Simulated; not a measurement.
# V_O(1) in Ba₂ZrO₄: formation energy and charge states

An O vacancy (V_O(1)) in Ba₂ZrO₄ (I4/mmm), in a supercell of 112 atoms. The energies are PBEsol results of an electronic-structure code. The number in brackets tells inequivalent sites apart, in the order of the run's input. Formation energies are given with chemical potentials of the pure elements. For O this is the O-rich limit, where the defect costs the most; other conditions shift all charge states alike. Each straight piece belongs to one charge state, whose charge is the slope; dots mark the transition levels.

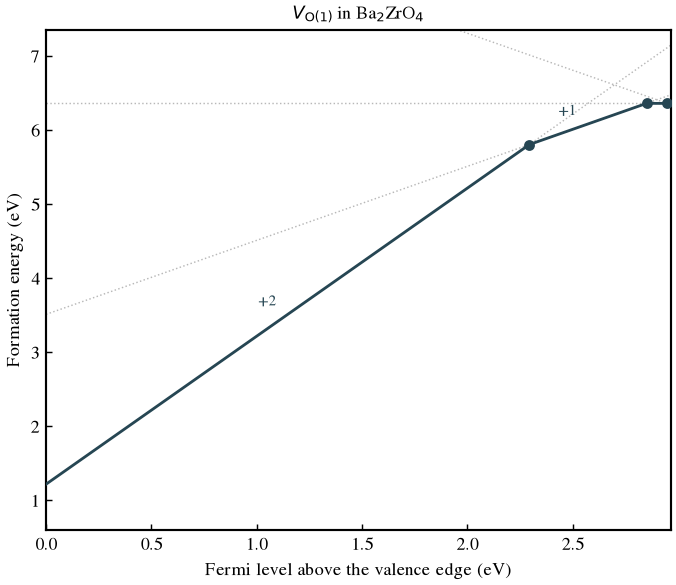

## Questions

1. Which charge state is the lowest with the Fermi level 2.4 eV above the valence edge, and what does the defect cost there?
2. Where is the level ε(+2/+1)?
3. Does it act as a donor or an acceptor when the Fermi level is in the middle of the gap?

## Answers

1. +1, at 5.91 eV.
2. 2.29 eV above the valence edge, which is 0.67 eV below the conduction edge.
3. As a donor: it is positively charged.

Levels within about 0.2 eV of a band edge can't be told from shallow ones in a cell of 112 atoms. Charge states from +2 to −1 were run. The corrections for finite cell size reach 0.11 eV. The gap of 2.96 eV is that of PBEsol, which is as a rule too small; with a hybrid functional levels can move by several tenths of an eV too. The host's structure is taken as given; whether Ba₂ZrO₄ has it at room conditions isn't tested.

Values given without a source come from calculations.

Measured cost of this study's runs, whether or not they are used above, on shared hosts:

| run | level | formula | atoms | charge | k-mesh | cutoff | hardware | wall time |
| --- | --- | --- | --- | --- | --- | --- | --- | --- |
| cell relaxation | PBEsol | Ba2ZrO4 | 7 | 0 | 9×9×9 | 420 eV | 32 threads of Arm Neoverse V2 | 8.8 s |
| DFPT phonons | PBEsol | Ba2ZrO4 | 7 | 0 | 8×8×8 | 420 eV | 32 threads of Arm Neoverse V2 | 1.8 min |
| relaxation of atoms | PBEsol, spin-polarised | Ba32Zr16O63 | 111 | -1 | 1×1×1 | 420 eV | 1 × NVIDIA GB200 with 32 threads of Arm Neoverse V2 | 15 s |
| relaxation of atoms | PBEsol | Ba32Zr16O63 | 111 | 0 | 1×1×1 | 420 eV | 1 × NVIDIA GB200 with 32 threads of Arm Neoverse V2 | 7.3 s |
| relaxation of atoms | PBEsol, spin-polarised | Ba32Zr16O63 | 111 | +1 | 1×1×1 | 420 eV | 1 × NVIDIA GB200 with 32 threads of Arm Neoverse V2 | 6.6 s |
| relaxation of atoms | PBEsol | Ba32Zr16O63 | 111 | +2 | 1×1×1 | 420 eV | 1 × NVIDIA GB200 with 32 threads of Arm Neoverse V2 | 12 s |
| SCF and fields at the nuclei, from a saved state | PBEsol, spin-polarised | Ba32Zr16O63 | 111 | -1 | 1×1×1 | 420 eV | 1 × NVIDIA GB200 with 32 threads of Arm Neoverse V2 | 5.5 s |
| SCF, from a saved state | PBEsol | Ba32Zr16O63 | 111 | 0 | 1×1×1 | 420 eV | 1 × NVIDIA GB200 with 32 threads of Arm Neoverse V2 | 2.6 s |
| SCF and fields at the nuclei, from a saved state | PBEsol, spin-polarised | Ba32Zr16O63 | 111 | +1 | 1×1×1 | 420 eV | 1 × NVIDIA GB200 with 32 threads of Arm Neoverse V2 | 5.2 s |
| SCF, from a saved state | PBEsol | Ba32Zr16O63 | 111 | +2 | 1×1×1 | 420 eV | 1 × NVIDIA GB200 with 32 threads of Arm Neoverse V2 | 2.2 s |
| SCF and bands | PBEsol | Ba2ZrO4 | 28 | 0 | 2×2×1 | 420 eV | 1 × NVIDIA GB200 with 32 threads of Arm Neoverse V2 | 4.5 s |
| place-levels (post-processing) | PBEsol | Ba32Zr16O63 | 111 | 0 | – | – | 32 threads of Arm Neoverse V2 | 0.29 s |

Each time is that of one step. Some steps read the files of earlier runs, which need not all be listed here.
